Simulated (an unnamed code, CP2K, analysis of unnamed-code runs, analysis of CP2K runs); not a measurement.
# Levels of V_Li in LiBr (Fm-3m), rung by rung (CP2K and the unnamed code), part 4 of 4

We place the charge-transition levels of V_Li in LiBr (Fm-3m) with atom-centred orbitals, then repeat the energies at other levels of method to see what holds. Model: a cell of 64 host atoms with 1 Li taken out.

CP2K and the unnamed code ; CP2K Gaussian and plane waves DFT, PBEsol, SR-DZVP basis, GTH potentials; charged supercells in a uniform background, point-charge correction with alignment at far sites.

So far. Step 5 (Corrections and levels): So at this level: (+1/−1) at 0.10 eV (-0.03 without the correction), in a gap of 4.89 eV. Before or after the correction (+1/−1) lies near a band edge or past it: the carrier may then sit in a band, where the correction doesn't apply, so this need not be the level of a bound state. Charge 0 was not obtained, so a level that spans it is only the mean of those that it hides.

## Step 7: unnamed code, plane waves, PBEsol, k = ¼

Level of this step: plane-wave PAW DFT, PBEsol; relaxation of all atoms of a defect supercell at fixed charge in a uniform background (unnamed code).

To see what the orbital basis costs in accuracy, the cells go to a plane-wave program with the same functional and are relaxed once more there. Basis and potentials change, and the atoms may shift. The sampling changes too, from the zone centre alone to one point at (¼, ¼, ¼).

File input.yaml:

```yaml
crystal:
  lattice:
    - [10.8239387308, 0.0, 0.0]
    - [0.0, 10.8239387308, 0.0]
    - [0.0, 0.0, 10.8239387308]
  atoms:
    - { symbol: Li, position: [-0.0005084101, -0.0005919287, 0.0005382514] }
    - { symbol: Li, position: [-0.000517187, 0.2510690487, 0.251145361] }
[... 28 atom lines left out ...]
    - { symbol: Br, position: [0.2424523147, 0.5003240627, 0.4990768272] }
[... 14 atom lines left out ...]
    - { symbol: Br, position: [0.4997873819, 0.2423258358, 0.5003551974] }
[... 6 atom lines left out ...]
    - { symbol: Br, position: [0.5005977154, 0.5003984349, 0.2416293241] }
[... 6 atom lines left out ...]
    - { symbol: Br, position: [0.5002382344, 0.500936871, 0.7576281799] }
    - { symbol: Br, position: [0.5002228056, 0.7587636261, 0.4999313221] }
    - { symbol: Br, position: [0.7583670976, 0.4995945685, 0.4994883225] }
    - { symbol: Br, position: [0.7511062472, 0.7509711762, 0.7503099567] }
total_charge: -1
basis:
  ecutwfc: 420
  xc_grid: 2
hamiltonian:
  xc: pbesol
kpoints:
  mp_grid: { grid: [1, 1, 1], shift: [0.25, 0.25, 0.25] }
scf:
  occupations: { method: fermi_dirac, width: 0.01 }
  max_iter: 200
output:
  forces: true
  eigenvalues: unsolved
  write_density: true
  write_potential: true
  volumetric_format: npy
relax:
  f_tol: 0.03
  max_steps: 70
```

Launch:

```console
dft run input.yaml --threads 1 --pin off --max-ram 3768MiB --backend cpu --events-out ev --progress --plain --runs-dir out
```

Numbers of over 12 decimals in the logs are rounded to 6 here.

What it wrote:

```text
[...]
Crystal: 63 atoms, lattice volume = 1268.107 Å³
Basis set: ecut = 420 eV, 24837 PW (Γ), exchange–correlation on 150×150×150 points (8 copies of the dense FFT grid, shifted against one another)
Bands: 222, of which v1, the nominal top of the filled ones, is band 159 counted from 1 (158 counted from 0)
Symmetry: 1 space group operations
[...]
k-points: 1
[...]
SCF iter   1: F=—  HF=-93953.366127 eV  |F-HF|=—  |Δ(HF+E_count)|=         —  Δρ=3.51e-3  dr2=1.66e-1  ethr=1.77e-3  ⟨swp⟩=9.0  Hψ=1158  notcnv=0  defer=30
[...]
SCF iter   6: F=-93953.321491 eV  HF=-93953.321491 eV  |F-HF|=1.32e-7  |Δ(HF+E_count)|=   3.18e-6  Δρ=6.49e-6  dr2=6.53e-7  ethr=5.73e-9  ⟨swp⟩=9.0  Hψ=1512  notcnv=0
SCF 1 converged in 6 iterations: F = -93953.321491 eV  dr2 = 6.53e-7
[...]
relax step   1: F+E_penalty+E_count = -93953.32149082 eV  Δ(F+E_penalty+E_count) = +0.000e0 eV  max|allowed force component| = 1.352e-2 eV/Å  Δτ_max = 0.0000 Å  (6 SCF iters, dr2 threshold 2.25e-5 eV, accepted)
[...]
SCF 2 converged in 3 iterations: F = -93953.321491 eV  dr2 = 9.87e-8
relax step   2: F+E_penalty+E_count = -93953.32149103 eV  Δ(F+E_penalty+E_count) = -2.092e-7 eV  max|allowed force component| = 1.352e-2 eV/Å  Δτ_max = 0.0000 Å  (3 SCF iters, accepted)
SCF converged after 3 iterations
Free energy (F): -93953.321491 eV
[...]
Internal energy: -93953.321491 eV  (E = F + TS)
E sigma→0 (E₀):  -93953.321491 eV
Fermi energy:    5.089901 eV
[...]
--- Forces (eV/Å), atoms counted from 1 ---
  atom   1  Li     0.00370302     0.00342490    -0.00353917
  atom   2  Li     0.00252242     0.00485889     0.00622821
  [... 24 atoms left out ...]
  atom  27  Li    -0.00364473    -0.00093365     0.01351943
  [... 3 atoms left out ...]
  atom  31  Br     0.00008049    -0.00323523     0.00541641
  [... 2 atoms left out ...]
  atom  34  Li     0.00709867    -0.00475777    -0.00589552
  [... 11 atoms left out ...]
  atom  46  Br     0.00124545     0.00430930    -0.00205734
  [... 6 atoms left out ...]
  atom  53  Br    -0.00741731    -0.00174969     0.00300271
  [... 4 atoms left out ...]
  atom  58  Li     0.00338585    -0.00553121     0.00516897
  atom  59  Li    -0.00111643     0.00563640     0.00753719
  atom  60  Br    -0.00133058    -0.00630562    -0.00256849
  atom  61  Br    -0.00153690    -0.00758341     0.00003983
  atom  62  Br    -0.00372784     0.00465853     0.00499642
  [... 1 atom left out ...]
  max |Σ_I F_I| component: 2.88e-5 eV/Å
--- Band table (eV) ---
[...]
--- Relaxed structure (2 steps of the walk, 2 accepted, 0 SCFs on fresh bases) ---
  F+E_penalty+E_count = -93953.32149103 eV   max|allowed force component| = 1.352e-2 eV/Å
  atoms:
    - { symbol: Li, position: [-0.0005084101, -0.0005919287, 0.0005382514] }
    - { symbol: Li, position: [-0.000517187, 0.2510690487, 0.251145] }
    [... 24 atoms left out ...]
    - { symbol: Li, position: [0.2558404171, 0.5004554381, 0.742815] }
    [... 3 atoms left out ...]
    - { symbol: Br, position: [0.2424523147, 0.5003240627, 0.499077] }
    [... 2 atoms left out ...]
    - { symbol: Li, position: [0.499222, 0.2562116314, 0.256205] }
    [... 11 atoms left out ...]
    - { symbol: Br, position: [0.4997873819, 0.2423258358, 0.500355] }
    [... 6 atoms left out ...]
    - { symbol: Br, position: [0.500598, 0.5003984349, 0.2416293241] }
    [... 4 atoms left out ...]
    - { symbol: Li, position: [0.7446333724, 0.5006185026, 0.7436853811] }
    - { symbol: Li, position: [0.744886, 0.7438010506, 0.498734] }
    - { symbol: Br, position: [0.5002382344, 0.500936871, 0.757628] }
    - { symbol: Br, position: [0.500223, 0.758764, 0.4999313221] }
    - { symbol: Br, position: [0.758367, 0.499595, 0.499488] }
    [... 1 atom left out ...]
[...]
```

The job ended after 83 s (1 thread of Arm Neoverse V1, shared host; peak memory 1.6 GiB).

| charge | moment (μB) | outcome | structures computed | largest displacement of a host atom from its site (Å) | lowest empty less highest filled level (eV) | time |
| --- | --- | --- | --- | --- | --- | --- |
| −1 | 0 | converged | 2 | 0.09 | 5.54 | 83 s |
| +1 | 0 | converged | 2 | 0.08 | 0.00 | 94 s |

The new relaxations moved atoms by at most 0.00 Å: the forces at the start were already under the tolerance, so the structures are at rest in both programs within it.

At charge +1 filled and empty levels, counted over both spins and all k-points, touch or overlap: the last carrier shares a level or a band, or the held moment keeps an electron of one spin above an empty level of the other.

By state, in eV; the first energy still holds the atoms taken out or put in:

| charge | moment (μB) | energy over the host, electrons at the valence top | point-charge term | potential shift at far sites | its spread | correction |
| --- | --- | --- | --- | --- | --- | --- |
| −1 | 0 | 207.074 | 0.149 | -0.078 | 0.040 | 0.228 |
| +1 | 0 | 207.280 | 0.149 | -0.180 | 0.027 | -0.030 |

Against the first level the gap goes from 4.89 to 4.98 eV, and the level that moves most, (+1/−1), from 0.10 to 0.03 eV; below the conduction bottom it goes from 4.78 to 4.96 eV. More than one choice changed at once.

## Step 8: Side by side

Gap and levels in eV, each above its own valence top, and the processor time of the defect runs (shared machines):

| level of method | gap | (+1/−1) | runs | core time |
| --- | --- | --- | --- | --- |
| CP2K, PBEsol, SR-DZVP, without orbitals at the vacancy, Γ | 4.89 | 0.10 | relaxations | – |
| unnamed code, plane waves, PBEsol, Γ | 4.98 | 0.09 | relaxations | 96 s |
| unnamed code, plane waves, PBEsol, k = ¼ | 4.98 | 0.03 | relaxations | 2.9 min |

Formation energies in eV with the Fermi level at the valence top and the elements as references, each run at its own level:

| level of method | +1 | −1 |
| --- | --- | --- |
| CP2K, PBEsol, SR-DZVP, without orbitals at the vacancy, Γ | 4.25 | 4.45 |
| unnamed code, plane waves, PBEsol, Γ | 4.10 | 4.28 |
| unnamed code, plane waves, PBEsol, k = ¼ | 4.25 | 4.31 |

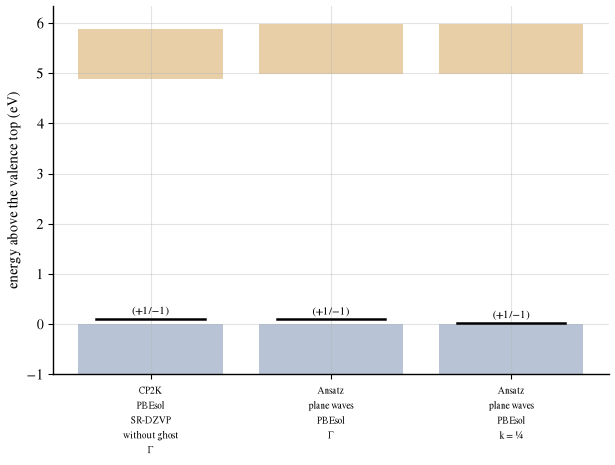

Transition levels between the valence band (below) and the conduction band (above), by level of method.

## Step 9: Outcome

| Item | Value |
| --- | --- |
| gap of the host (CP2K, PBEsol) | 4.89 eV |
| largest difference in a level, orbitals against plane waves | 0.01 eV |
| difference in the gap, orbitals less plane waves | -0.10 eV |
| formation energy, orbitals less plane waves | 0.15 to 0.17 eV |
| level (plus 1/minus 1), CP2K, PBEsol, SR-DZVP, without orbitals at the vacancy, Γ | 0.10 eV above the valence top, near a band edge before or after the correction |
| level (plus 1/minus 1), the unnamed code, plane waves, PBEsol, k = ¼ | 0.03 eV above the valence top, near a band edge before or after the correction |

**Reading.** At the level trusted most (unnamed code, plane waves, PBEsol, k = ¼) the charge changes at 0.03 eV (+1/−1) above the valence top, in a gap of 4.98 eV. Without the point-charge correction (+1/−1) would lie near a band edge or past it, so the depth rests on a correction that holds for a bound carrier alone. Charge 0 was not obtained at that level, so a level that spans it is only the mean of the two that it hides, and no sign that this charge is unstable. (+1/−1) lies within 0.15 eV of a band edge, so whether the charge beyond is stable at all is within the error of the correction. Orbitals and plane waves agree on the levels within 0.01 eV ((+1/−1) differs most) and on the gap within 0.10 eV, so the orbital basis serves for these levels. Formation energies differ by 0.15 to 0.17 eV, more than the levels do; unlike the levels they hold the errors of basis and potentials for the reference phases and for the atoms added or removed. In plane waves, moving from the zone centre alone to one point at (¼, ¼, ¼) shifts the levels by up to 0.07 eV. (+1/−1) reaches a band edge before or after the correction; the carrier may then sit in a band, where the point-charge correction doesn't apply and the value depends on how these k-points fill the band, which is not corrected here. Run too, but set aside: CP2K, HSE06, UZH-DZVP, ADMM, without orbitals at the vacancy, Γ (two or four holes were run without spin, which a hybrid puts too high). CP2K warns that the screened exchange reaches further than half the cell and that total energies may suffer; neither this nor the small auxiliary basis was tested against a larger cell or plane waves, so the hybrid's gap and levels are rough. Not obtained: charge 0 with moment 1 μB (not converged). The formation energy turns negative for some Fermi levels (Br-rich), which would push the Fermi level away from there. The formation energy turns negative for some Fermi levels (Li-rich), which would push the Fermi level away from there. Only the charges −1 and +1 were placed; others may be stable too. At charge +1 the vacancy holds an even number of holes and only the unpolarised state was obtained; holes with parallel spins can lie lower, which would move the levels next to it. What this leaves open: one k-point off the zone centre stands for the whole zone; PBEsol makes the gap too small and tends to spread out bound carriers.

[Logs are printed without paths, hosts, clocks, repeated set-up lines and the standing remarks that a program may print on its own settings, such as how far it seeks lower states.]

[Hosts, paths, dates, database ids (printed as entryN), source tags and the programs' standing remarks are cut or masked in the printed files.]

[For some hosts the program warned that the k-mesh of the response run may be too coarse for force constants and the static dielectric constant; such warnings are not shown here.]

[Charge tables in the logs are Mulliken or Hirshfeld populations, whose sizes and signs can differ; where basis functions stand at a vacancy, SIESTA counts their charge against the missing atom's valence.]

[In relaxation paths of CP2K, step 0 can be the structure after the first move, since the trajectory file begins there, and the last row can be the final structure solved once more.]
